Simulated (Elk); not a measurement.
# Magnetic state of MnPt from several starts, part 2 of 2

Aim: find out whether MnPt carries moments, and which collinear order costs least.

Elk 11.2.3 (patched build); PBE; all-electron APW+lo, Dirac cores, scalar-relativistic bands.

So far. Step 2 (Order 1, typed as ferro +): After 23 cycles the largest moment stands at 3.68 μB.

## 3. Order 2, typed as antiferro q=(0,1/2,0) +-

Reversing part of the moments tests the sign of the couplings between them.

This order needs a doubled cell of 4 atoms. Its mesh is chosen so that both cells sample the same points.

Input file elk.in:

```
tasks
  0

xctype
  20

rgkmax
  7.0

nempty
  8

swidth
  0.005512

reducebf
  0.5

epsengy
  1e-05

maxscl
  100

lmaxi
  3

spinpol
  .true.

sppath
  './'

avec
  5.34792493269 0.00000000000 0.00000000000
  0.00000000000 10.69584986538 0.00000000000
  0.00000000000 0.00000000000 6.91639761613

atoms
  2
  'Mn.in'
  2
  0.0000000000 0.0000000000 0.0000000000   0.000000 0.000000 -0.175000
  0.0000000000 0.5000000000 0.0000000000   0.000000 0.000000 0.175000
  'Pt.in'
  2
  0.5000000000 0.2500000000 0.5000000000   0.000000 0.000000 0.000000
  0.5000000000 0.7500000000 0.5000000000   0.000000 0.000000 0.000000

ngridk
  14 7 10
```

Run with:

```sh
$ OMP_NUM_THREADS=4 elk
```

Numbers of over 12 decimals in the logs are rounded to 6 here.

Log:

```text
Warning(init1): few empty states an atom for a second variation :    8.000000000
 they are its basis, with spin, DFT+U, afieldc (12 by default), in Hartree-Fock and RDMFT; 30 and more for pressures
Warning(gndstate): core states of species 2 leak from the muffin-tin :   0.3499570461E-03

--- INFO.OUT ---
┌─────────────────────────┐
│ Elk code version 11.2.3 │
└─────────────────────────┘

All units are atomic (Hartree, Bohr, etc.)

┌─────────────────────────────────────────────────┐
│ Ground-state run starting from atomic densities │
└─────────────────────────────────────────────────┘

Lattice vectors :
   5.347924933       0.000000000       0.000000000
   0.000000000       10.69584987       0.000000000
   0.000000000       0.000000000       6.916397616

Species : 1 (Mn)
 parameters loaded from : Mn.in
 name : manganese
 nuclear charge    :   -25.00000000
 electronic charge :    25.00000000
 atomic mass :    100145.9370
 muffin-tin radius :    2.400000000
 number of radial points in muffin-tin :    993
 inner part over the whole radius :   0.9953723401E-02
 number on inner part of muffin-tin    :    700
 approximate nuclear radius :   0.7074591925E-04
 number of mesh points to nuclear radius :    330
 atomic positions (lattice), magnetic fields (Cartesian) :
  1 :   0.00000000  0.00000000  0.00000000    0.00000000  0.00000000 -0.17500000
  2 :   0.00000000  0.50000000  0.00000000    0.00000000  0.00000000  0.17500000

Species : 2 (Pt)
 parameters loaded from : Pt.in
 name : platinum
 nuclear charge    :   -78.00000000
 electronic charge :    78.00000000
 atomic mass :    355605.4401
 muffin-tin radius :    2.648962466
 number of radial points in muffin-tin :   1393
 inner part over the whole radius :   0.9986296562E-02
 number on inner part of muffin-tin    :    999
 approximate nuclear radius :   0.1029052813E-03
 number of mesh points to nuclear radius :    524
 atomic positions (lattice), magnetic fields (Cartesian) :
  1 :   0.50000000  0.25000000  0.50000000    0.00000000  0.00000000  0.00000000
  2 :   0.50000000 -0.25000000  0.50000000    0.00000000  0.00000000  0.00000000

Total number of atoms per unit cell :    4
Total muffin-tin volume :    271.5322539
 ratio of muffin-tin to unit cell volume :   0.6863424670

Spin treatment :
 spin-polarised
 global magnetic field (Cartesian) :    0.000000000       0.000000000       0.000000000
 collinear magnetisation in z-direction

Number of Bravais lattice symmetries :    8
Number of crystal symmetries         :   16
Crystal has inversion symmetry
Real symmetric eigensolver will be used

k-point grid :     14     7    10
k-point offset :    0.000000000       0.000000000       0.000000000
k-point set is reduced with full crystal symmetry group
Total number of k-points :      192

Muffin-tin radius times maximum |G+k| :    7.000000000
 using average radius
Maximum |G+k| for APW functions       :    2.772846915
Maximum (1/2)|G+k|²                   :    3.844340008
Maximum |G| for potential and density :    12.00000000
Constant for pseudocharge density :    8
 order of it for each species :   15  15
 order of it for pair densities of each species (exact exchange by exxq0 0: 15) :    8  11
Radial integration step length :    1

G-vector grid sizes :     21    42    27
Number of G-vectors :    11551

Maximum angular momentum used for
 APW functions            :    8
 outer part of muffin-tin :    6
 inner part of muffin-tin :    3

Number of empty states         :     32
Total number of valence states :    156
Total number of core states    :    116

Third-order local-orbitals added for an l without core states : T
Total number of local-orbitals :    122

Exchange-correlation functional :     20     0     0
 Perdew-Burke-Ernzerhof, Phys. Rev. Lett. 77, 3865 (1996)
 gradient requirement :    1
 generalised gradient approximation (GGA)

Smearing type :    3
 Fermi-Dirac
Smearing width :   0.5512000000E-02
Effective electronic temperature (K) :    1740.551937

Mixing type :    3
 Broyden mixing, J. Phys. A: Math. Gen. 17, L317 (1984)

Kohn-Sham potential initialised from atomic data

┌──────────────────────────────┐
│ Self-consistent loop started │
└──────────────────────────────┘

┌─────────────────┐
│ Loop number : 1 │
└─────────────────┘

Energies :
 Fermi                       :     0.190504
 sum of occupied eigenvalues :     -24029.483647877
 electron kinetic            :      44541.592929032
 core electron kinetic       :      42680.151522216
 Coulomb                     :     -82932.919132883
 Coulomb potential           :     -67573.793937177
 nuclear-nuclear             :     -3771.5631273628
 electron-nuclear            :     -90846.897397231
 Hartree                     :      11685.541391710
 Madelung                    :     -49146.022164295
 xc potential                :     -997.06410871558
 xc effective B-field        :    -0.200063
 external B-field            :      0.000000
 exchange                    :     -806.32580099988
 correlation                 :     -11.882539911079
 electron entropic           :    -0.14034863441989E-01
 total energy                :     -39209.548579626
 (external B-field energy excluded from total)

Density of states at Fermi energy :    140.3541424
 (states/Hartree/unit cell)

Estimated indirect band gap :   0.3660895136E-04
 from k-point 191 to k-point 1
Estimated direct band gap   :   0.6471525079E-03
 at k-point 23

Charges :
 core                        :    116.0000000
 valence                     :    90.00000000
 interstitial                :    4.783293961
 muffin-tins (core leakage)
  species : 1 (Mn)
   atom 1                    :    25.02427817     ( -0.2246777218E-06)
   atom 2                    :    25.02427817     ( -0.2246777218E-06)
  species : 2 (Pt)
   atom 1                    :    75.58407485     (  0.3964546794E-03)
   atom 2                    :    75.58407485     (  0.3964546794E-03)
 total in muffin-tins        :    201.2167060
 total calculated charge     :    205.9971794
 total charge                :    206.0000000
 error                       :   0.2820649509E-02

Moments :
 interstitial                :  -0.1033765083E-16
 muffin-tins
  species : 1 (Mn)
   atom 1                    :    2.302768981
   atom 2                    :   -2.302768981
  species : 2 (Pt)
   atom 1                    :  -0.1607485500E-21
   atom 2                    :  -0.1607485500E-21
 total in muffin-tins        :  -0.3214971000E-21
 total moment                :  -0.1033797233E-16

[... earlier loops left out ...]

┌──────────────────┐
│ Loop number : 20 │
└──────────────────┘

Energies :
 Fermi                       :     0.336306
 sum of occupied eigenvalues :     -24013.545312331
 electron kinetic            :      44566.085636393
 core electron kinetic       :      42680.557952680
 Coulomb                     :     -82957.503078544
 Coulomb potential           :     -67508.500764038
 nuclear-nuclear             :     -3771.5631273628
 electron-nuclear            :     -90963.559600293
 Hartree                     :      11777.619649112
 Madelung                    :     -49203.252696525
 xc potential                :     -1070.6211826751
 xc effective B-field        :    -0.509002
 external B-field            :      0.000000
 exchange                    :     -807.50127590078
 correlation                 :     -11.867101977698
 electron entropic           :    -0.53006369631236E-02
 total energy                :     -39210.791120666
 (external B-field energy excluded from total)

Density of states at Fermi energy :    49.26105380
 (states/Hartree/unit cell)

Estimated indirect band gap :   0.1499647662E-03
 from k-point 89 to k-point 145
Estimated direct band gap   :   0.3817997641E-02
 at k-point 162

Charges :
 core                        :    116.0000000
 valence                     :    90.00000000
 interstitial                :    4.207272911
 muffin-tins (core leakage)
  species : 1 (Mn)
   atom 1                    :    23.78343427     ( -0.2246773114E-06)
   atom 2                    :    23.78343427     ( -0.2246773114E-06)
  species : 2 (Pt)
   atom 1                    :    77.11292927     (  0.3499570461E-03)
   atom 2                    :    77.11292927     (  0.3499570461E-03)
 total in muffin-tins        :    201.7927271
 total calculated charge     :    205.9974199
 total charge                :    206.0000000
 error                       :   0.2580084891E-02

Moments :
 interstitial                :   0.3207771400E-18
 muffin-tins
  species : 1 (Mn)
   atom 1                    :    3.673890875
   atom 2                    :   -3.673890875
  species : 2 (Pt)
   atom 1                    :   0.1731942863E-20
   atom 2                    :   0.1731942863E-20
 total in muffin-tins        :   0.3463885726E-20
 total moment                :   0.3242410257E-18

┌──────────────────────────────┐
│ Self-consistent loop stopped │
└──────────────────────────────┘

Warning : core states of species 2 leak from the muffin-tin :   0.3499570461E-03

Wrote STATE.OUT
```

The job ended after 21 min (4 threads of Arm Neoverse V2, shared host; peak memory 0.75 GiB; 84 min of CPU time).

Spin moment in the muffin-tin sphere by atom:

```tsv
atom	spin moment in the muffin-tin sphere (μB)
Mn1	3.67
Mn2	-3.67
Pt3	0.00
Pt4	0.00
```

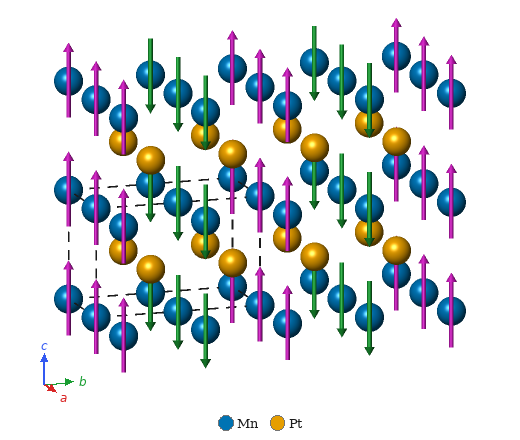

Spin moment in the muffin-tin sphere as arrows, the longest 3.67 μB. Up and down stand for the sign. Arrows give size and sign along the axis of quantisation, drawn up and down the page. The two directions have two colours. 2×2×2 cells are drawn. Some periodic images of atoms are drawn too.

Read from the output:

* density of states at the Fermi level: 1.810 states/eV/cell
* moment between the spheres: 0 μB
* magnetization: 0 μB
* final state: antiferromagnetic

It lies 208 meV a seeded atom under the first start, and its largest moment is 3.67 μB against 3.68 μB.

## 4. Run 3 (no spin polarisation)

This run holds no moments, which gives a state to set the others against.

Input file elk.in:

```
tasks
  0

xctype
  20

rgkmax
  7.0

nempty
  8

swidth
  0.005512

epsengy
  1e-05

maxscl
  100

lmaxi
  3

sppath
  './'

avec
  5.34792493269 0.00000000000 0.00000000000
  0.00000000000 5.34792493269 0.00000000000
  0.00000000000 0.00000000000 6.91639761613

atoms
  2
  'Mn.in'
  1
  0.0000000000 0.0000000000 0.0000000000   0.000000 0.000000 0.000000
  'Pt.in'
  1
  0.5000000000 0.5000000000 0.5000000000   0.000000 0.000000 0.000000

ngridk
  14 14 10
```

Run with:

```sh
$ OMP_NUM_THREADS=4 elk
```

Log:

```text
Warning(gndstate): core states of species 2 leak from the muffin-tin :   0.3442799954E-03

--- INFO.OUT ---
┌─────────────────────────┐
│ Elk code version 11.2.3 │
└─────────────────────────┘

All units are atomic (Hartree, Bohr, etc.)

┌─────────────────────────────────────────────────┐
│ Ground-state run starting from atomic densities │
└─────────────────────────────────────────────────┘

Lattice vectors :
   5.347924933       0.000000000       0.000000000
   0.000000000       5.347924933       0.000000000
[...]
interstitial                :    2.141633666
 muffin-tins (core leakage)
  species : 1 (Mn)
   atom 1                    :    23.82432465     ( -0.2246776702E-06)
  species : 2 (Pt)
   atom 1                    :    77.03404169     (  0.3442799954E-03)
 total in muffin-tins        :    100.8583663
 total calculated charge     :    103.0006130
 total charge                :    103.0000000
 error                       :   0.6130086941E-03

┌──────────────────────────────┐
│ Self-consistent loop stopped │
└──────────────────────────────┘

Warning : core states of species 2 leak from the muffin-tin :   0.3442799954E-03

Wrote STATE.OUT

[key lines of the parts left out:]
total energy                :     -19605.359054505
```

It took 45 s on 4 threads; peak memory 0.14 GiB; 2.9 min of CPU time.

This step gave:

| Item | Value |
| --- | --- |
| density of states at the Fermi level | 4.744 states/eV/cell |
| final state | non-magnetic (no spin polarisation) |

It lies 785 meV a seeded atom over the first start.

## 5. Ranking

These are free energies at a smearing of 0.15 eV, so its entropy term is in the differences. They are divided by the number of seeded atoms, so that cells of unlike size compare. Wavevectors q in the names are fractions of the reciprocal vectors of the first run's cell.

Orders:

```tsv
start	final state	typed order kept	energy over the lowest (meV a seeded atom)	largest sphere moment (μB)	net moment (μB a primitive cell)	DOS at the Fermi level (states/eV a primitive cell)	mesh matched	CPU time (s)
ferro +	ferromagnetic	yes	208	3.683	4.098	1.439	yes	1440
antiferro q=(0,1/2,0) +-	antiferromagnetic	yes	0	3.674	0	0.9052	yes	5051
no spin polarisation	non-magnetic	-	993.4	0	0	4.744	yes	172.2
```

## 6. What came out

| Quantity | Value |
| --- | --- |
| lowest state found | antiferromagnetic (typed antiferro q=(0,1/2,0) +-) |
| largest site moment | 3.67 μB |
| next state | ferromagnetic, 208 meV a seeded atom higher |
| energy gained by spin polarisation | 993 meV a seeded atom |

The lowest state found is antiferromagnetic, reached from the start antiferro q=(0,1/2,0) +-, with moments up to 3.67 μB. The next state costs 208 meV a seeded atom. Forming the largest moments gains far more than ordering them, so they should outlast the ordering temperature. Only 3 starts are shown; other collinear patterns, canted and longer-period orders are not.

[Logs and program files are shortened in this print: banners, set-up blocks, solver, clock and traceback lines can be left out without a mark of their own.]

[Logs are printed without paths, hosts, clocks, repeated set-up lines and the standing remarks that a program may print on its own settings, such as how far it seeks lower states.]

[Hosts, paths, dates, database ids (printed as entryN), source tags and the programs' standing remarks are cut or masked in the printed files.]

[Where a cell is said to come from a database of computed structures, the database is the Materials Project.]
